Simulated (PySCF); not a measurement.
**BN (triplet): spin, charge, geometry and surroundings**

How does BN (triplet) answer to another spin, charge, distance or environment?

The runs use PySCF 2.14.0; method and basis as typed in the scripts.

2 further runs of the same task are left out: 2 that didn't finish.

### 1 Starting geometry

BN (triplet): 2 atoms, charge 0, spin multiplicity 3.

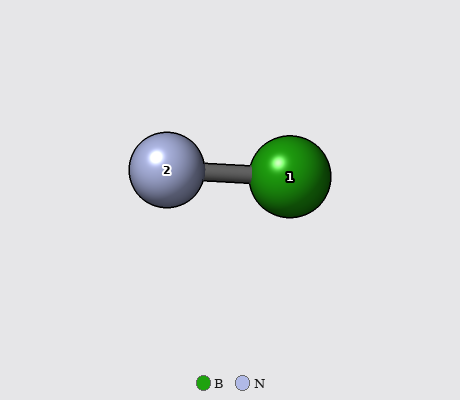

The starting geometry (boron green, nitrogen light blue); atoms are numbered from 1 in the order of the file.

### 2 Base script

File input.py:

```python
from pyscf import gto, dft

mol = gto.M(
    atom='B 0 0 0; N 0 0 1.323',
    basis='sto-3g',
    charge=0,
    spin=2,
    verbose=4,
)
mf = dft.UKS(mol, xc='m06')
mf.kernel()
mf.analyze()
print('orbital energies (hartree):', [e[max(0, n-3):n+3].round(4) for e, n in zip(mf.mo_energy, mol.nelec)])
```

Started as:

```
$ OMP_NUM_THREADS=1 python input.py
```

The log of this run is left out.

In short: E(SCF) = -78.285908 Eh, 11 cycles, ⟨S²⟩ = 2.001, μ = 1.61 D.

The bond length is a typed value, not an optimised one. The triplet is typed in the script; nothing here shows that it is the ground state.

### 3 Singlet

Run 1 changes spin (2S): 2 → 0.

input.py: that of step 2 with these lines changed.

```diff
@@ -6,3 +6,3 @@
     charge=0,
-    spin=2,
+    spin=0,
     verbose=4,
```

Started as:

```
$ OMP_NUM_THREADS=1 python input.py
```

Standard output:

```text
PySCF version 2.14.0

[INPUT] verbose = 4
[INPUT] num. atoms = 2
[INPUT] num. electrons = 12
[INPUT] charge = 0
[INPUT] spin (= nelec alpha-beta = 2S) = 0
[INPUT] symmetry False subgroup None
[INPUT] Mole.unit = angstrom
[INPUT] Symbol           X                Y                Z      unit          X                Y                Z       unit  Magmom
[INPUT]  1 B      0.000000000000   0.000000000000   0.000000000000 AA    0.000000000000   0.000000000000   0.000000000000 Bohr   0.0
[INPUT]  2 N      0.000000000000   0.000000000000   1.323000000000 AA    0.000000000000   0.000000000000   2.500107662800 Bohr   0.0

nuclear repulsion = 13.9993971142857
number of shells = 6
number of NR pGTOs = 30
number of NR cGTOs = 10
basis = sto-3g
ecp = {}

******** <class 'pyscf.dft.uks.UKS'> ********
method = UKS
initial guess = minao
damping factor = 0
level_shift factor = 0
DIIS = <class 'pyscf.scf.diis.CDIIS'>
diis_start_cycle = 1
diis_space = 8
diis_damp = 0
SCF conv_tol = 1e-09
SCF conv_tol_grad = None
SCF max_cycles = 50
direct_scf = True
direct_scf_tol = 1e-13
number electrons alpha = 6  beta = 6
XC library pyscf.dft.libxc version 7.0.0
    S. Lehtola, C. Steigemann, M. J.T. Oliveira, and M. A.L. Marques.,  SoftwareX 7, 1–5 (2018)
XC functionals = m06
    Y. Zhao and D. G. Truhlar.,  Theor. Chem. Acc. 120, 215 (2008)
    Y. Zhao and D. G. Truhlar.,  Theor. Chem. Acc. 120, 215 (2008)
radial grids:
    Treutler-Ahlrichs [JCP 102, 346 (1995); DOI:10.1063/1.469408] (M4) radial grids

becke partition: Becke, JCP 88, 2547 (1988); DOI:10.1063/1.454033
pruning grids: <function nwchem_prune>
grids dens level: 3
symmetrized grids: False
atomic radii adjust function: <function treutler_atomic_radii_adjust>
small_rho_cutoff = 0
Set gradient conv threshold to 3.16228e-05
tot grids = 27952
init E= -78.2485182667048
[... the frontier-level lines of each cycle are left out ...]
cycle= 1 E= -77.9150440196146  delta_E= 0.333  |g|= 0.691  |ddm|= 1.78
cycle= 2 E= -74.1698425942027  delta_E= 3.75  |g|= 2.03  |ddm|= 2.93
cycle= 3 E= -78.2405441199407  delta_E= -4.07  |g|= 0.23  |ddm|=  2.6
cycle= 4 E= -78.2725256955876  delta_E= -0.032  |g|= 0.0592  |ddm|= 0.207
cycle= 5 E= -78.2733597870621  delta_E= -0.000834  |g|= 0.045  |ddm|= 0.0257
cycle= 6 E= -78.2744086326111  delta_E= -0.00105  |g|= 0.0122  |ddm|= 0.0376
cycle= 7 E= -78.2744841368933  delta_E= -7.55e-05  |g|= 0.00407  |ddm|= 0.00825
cycle= 8 E= -78.2744976236115  delta_E= -1.35e-05  |g|= 0.00105  |ddm|= 0.00661
cycle= 9 E= -78.2744874752439  delta_E= 1.01e-05  |g|= 0.00125  |ddm|= 0.0183
cycle= 10 E= -78.2744881265929  delta_E= -6.51e-07  |g|= 8.09e-05  |ddm|= 0.00368
cycle= 11 E= -78.274488131344  delta_E= -4.75e-09  |g|= 3.68e-05  |ddm|= 0.000191
cycle= 12 E= -78.2744881320583  delta_E= -7.14e-10  |g|= 6.52e-07  |ddm|= 0.000161
Extra cycle  E= -78.274488132059  delta_E= -6.82e-13  |g|= 6.27e-07  |ddm|= 2.58e-06
converged SCF energy = -78.274488132059  <S^2> = 4.1033843e-13  2S+1 = 1
**** SCF Summaries ****
Total Energy =                         -78.274488132058977
Nuclear Repulsion Energy =              13.999397114285713
One-electron Energy =                 -134.222602957170920
Two-electron Energy =                   41.948717710826230
Two-electron Coulomb Energy =           52.756608353546255
DFT Exchange-Correlation Energy =      -10.807890642720029
**** MO energy ****
                             alpha | beta                alpha | beta
MO #1   energy= -14.1923386430975  | -14.1923386299471  occ= 1 | 1
MO #2   energy= -6.61372123412034  | -6.61372125396658  occ= 1 | 1
MO #3   energy= -0.730593762623522 | -0.730593729469043 occ= 1 | 1
MO #4   energy= -0.285754795665069 | -0.285754764639173 occ= 1 | 1
MO #5   energy= -0.215329468848644 | -0.215329442655607 occ= 1 | 1
MO #6   energy= -0.215329468848642 | -0.215329442655605 occ= 1 | 1
MO #7   energy= -0.103843185616837 | -0.103843188711273 occ= 0 | 0
MO #8   energy= 0.154989014350723  | 0.15498899636024   occ= 0 | 0
MO #9   energy= 0.154989014350725  | 0.154988996360245  occ= 0 | 0
MO #10  energy= 0.68625749200719   | 0.686257473089556  occ= 0 | 0

To work with the spin densities directly, `use mulliken_meta_spin()` only printing them here.

 ** Mulliken spin pop alpha/beta on meta-lowdin orthogonal AOs **
 ** Mulliken Spin Density (per AO)  **
spin_pop of  0 B 1s       -0.00000
spin_pop of  0 B 2s       -0.00000
spin_pop of  0 B 2px      -0.00000
spin_pop of  0 B 2py      -0.00000
spin_pop of  0 B 2pz      -0.00000
spin_pop of  1 N 1s       -0.00000
spin_pop of  1 N 2s        0.00000
spin_pop of  1 N 2px       0.00000
spin_pop of  1 N 2py       0.00000
spin_pop of  1 N 2pz       0.00000
 ** Mulliken Spin Density (per atom)  **
spin density of  0 B =     -0.00000
spin density of  1 N =      0.00000
 ** Mulliken pop alpha/beta on meta-lowdin orthogonal AOs **
 ** Mulliken pop       alpha | beta **
pop of  0 B 1s        0.99976 | 0.99976
pop of  0 B 2s        0.54366 | 0.54366
pop of  0 B 2px       0.38032 | 0.38032
pop of  0 B 2py       0.38032 | 0.38032
pop of  0 B 2pz       0.14662 | 0.14662
pop of  1 N 1s        0.99992 | 0.99992
pop of  1 N 2s        0.82961 | 0.82961
pop of  1 N 2px       0.61968 | 0.61968
pop of  1 N 2py       0.61968 | 0.61968
pop of  1 N 2pz       0.48042 | 0.48042
In total             6.00000 | 6.00000
 ** Mulliken atomic charges   ( Nelec_alpha | Nelec_beta ) **
charge of  0B =      0.09863  (     2.45069      2.45069 )
charge of  1N =     -0.09863  (     3.54931      3.54931 )
Dipole moment(X, Y, Z, Debye):  0.00000,  0.00000, -2.60458
orbital energies (hartree): [array([-0.2858, -0.2153, -0.2153, -0.1038,  0.155 ,  0.155 ]), array([-0.2858, -0.2153, -0.2153, -0.1038,  0.155 ,  0.155 ])]
```

It took 3.3 s on 1 thread of Intel Xeon Platinum 8175M at 2.50GHz, shared host; peak memory 0.14 GiB.

Result: E(SCF) = -78.274488 Eh (+0.3107 eV from the base), 12 cycles, μ = 2.60 D.

This is not the lowest spin state: the same input with spin=2 ends 0.31 eV lower.

### 4 Septet

Run 2 changes spin (2S): 2 → 6.

input.py: that of step 2 with these lines changed.

```diff
@@ -6,3 +6,3 @@
     charge=0,
-    spin=2,
+    spin=6,
     verbose=4,
```

Started as:

```
$ OMP_NUM_THREADS=1 python input.py
```

Standard output:

```text
[... 6 set-up lines left out, the same as in an earlier log ...]
[INPUT] spin (= nelec alpha-beta = 2S) = 6
[... 27 set-up lines left out, the same as in an earlier log ...]
number electrons alpha = 9  beta = 3
[... 16 set-up lines left out, the same as in an earlier log ...]
init E= -78.3388313588395
[... the frontier-level lines of each cycle are left out ...]

cycle= 1 E= -77.7736830179727  delta_E= 0.565  |g|= 0.181  |ddm|= 2.35

cycle= 2 E= -77.7981999645194  delta_E= -0.0245  |g|= 0.0207  |ddm|= 0.406

cycle= 3 E= -77.7985151988313  delta_E= -0.000315  |g|= 0.00197  |ddm|= 0.0457

cycle= 4 E= -77.7985191299593  delta_E= -3.93e-06  |g|= 0.000246  |ddm|= 0.00381

cycle= 5 E= -77.798519193361  delta_E= -6.34e-08  |g|= 3.02e-05  |ddm|= 0.00056

cycle= 6 E= -77.7985191948041  delta_E= -1.44e-09  |g|= 3.88e-06  |ddm|= 7.9e-05

cycle= 7 E= -77.7985191948332  delta_E= -2.91e-11  |g|= 3.92e-07  |ddm|= 1.13e-05

Extra cycle  E= -77.7985191948335  delta_E= -2.7e-13  |g|= 1.03e-07  |ddm|= 8.98e-07
converged SCF energy = -77.7985191948335  <S^2> = 12.000056  2S+1 = 7.0000161
**** SCF Summaries ****
Total Energy =                         -77.798519194833489
Nuclear Repulsion Energy =              13.999397114285713
One-electron Energy =                 -132.787546121535115
Two-electron Energy =                   40.989629812415913
Two-electron Coulomb Energy =           52.056380259176713
DFT Exchange-Correlation Energy =      -11.066750446760798
**** MO energy ****
                             alpha | beta                alpha | beta
MO #1   energy= -14.4707881979066  | -14.423839907829   occ= 1 | 1
MO #2   energy= -6.3924471123504   | -6.33786096929874  occ= 1 | 1
MO #3   energy= -0.960738367365918 | -0.765246805251992 occ= 1 | 1
MO #4   energy= -0.543464590535576 | -0.18509662714215  occ= 1 | 0
MO #5   energy= -0.457399104566484 | -0.112597517135002 occ= 1 | 0
MO #6   energy= -0.457399104566484 | -0.112597517135002 occ= 1 | 0
MO #7   energy= -0.124020139235273 | 0.358587304143555  occ= 1 | 0
MO #8   energy= 0.0487642855114033 | 0.457155248356701  occ= 1 | 0
MO #9   energy= 0.0487642855114054 | 0.457155248356704  occ= 1 | 0
MO #10  energy= 0.592154452005867  | 0.84407642708832   occ= 0 | 0

To work with the spin densities directly, `use mulliken_meta_spin()` only printing them here.

 ** Mulliken spin pop alpha/beta on meta-lowdin orthogonal AOs **
 ** Mulliken Spin Density (per AO)  **
spin_pop of  0 B 1s        0.00036
spin_pop of  0 B 2s        0.74702
spin_pop of  0 B 2px       1.00000
spin_pop of  0 B 2py       1.00000
spin_pop of  0 B 2pz       0.31065
spin_pop of  1 N 1s       -0.00001
spin_pop of  1 N 2s        0.11837
spin_pop of  1 N 2px       1.00000
spin_pop of  1 N 2py       1.00000
spin_pop of  1 N 2pz       0.82362
 ** Mulliken Spin Density (per atom)  **
spin density of  0 B =      3.05802
spin density of  1 N =      2.94198
 ** Mulliken pop alpha/beta on meta-lowdin orthogonal AOs **
 ** Mulliken pop       alpha | beta **
pop of  0 B 1s        0.99980 | 0.99945
pop of  0 B 2s        0.84438 | 0.09736
pop of  0 B 2px       1.00000 | 0.00000
pop of  0 B 2py       1.00000 | 0.00000
pop of  0 B 2pz       0.43866 | 0.12801
pop of  1 N 1s        0.99993 | 0.99994
pop of  1 N 2s        0.86422 | 0.74585
pop of  1 N 2px       1.00000 | 0.00000
pop of  1 N 2py       1.00000 | 0.00000
pop of  1 N 2pz       0.85301 | 0.02939
In total             9.00000 | 3.00000
 ** Mulliken atomic charges   ( Nelec_alpha | Nelec_beta ) **
charge of  0B =     -0.50766  (     4.28284      1.22482 )
charge of  1N =      0.50766  (     4.71716      1.77518 )
Dipole moment(X, Y, Z, Debye): -0.00000, -0.00000,  3.50176
orbital energies (hartree): [array([-0.124 ,  0.0488,  0.0488,  0.5922]), array([-14.4238,  -6.3379,  -0.7652,  -0.1851,  -0.1126,  -0.1126])]
```

Run time: 2.2 s. Hardware: 1 thread of Intel Xeon Platinum 8175M at 2.50GHz, shared host.

Outcome: E(SCF) = -77.798519 Eh (+13.2625 eV from the base), 7 cycles, ⟨S²⟩ = 12.000, μ = 3.50 D (reversed against the base).

This is not the lowest spin state: the same input with spin=2 ends 13.26 eV lower.

(Part 1 of 2 ends here.)
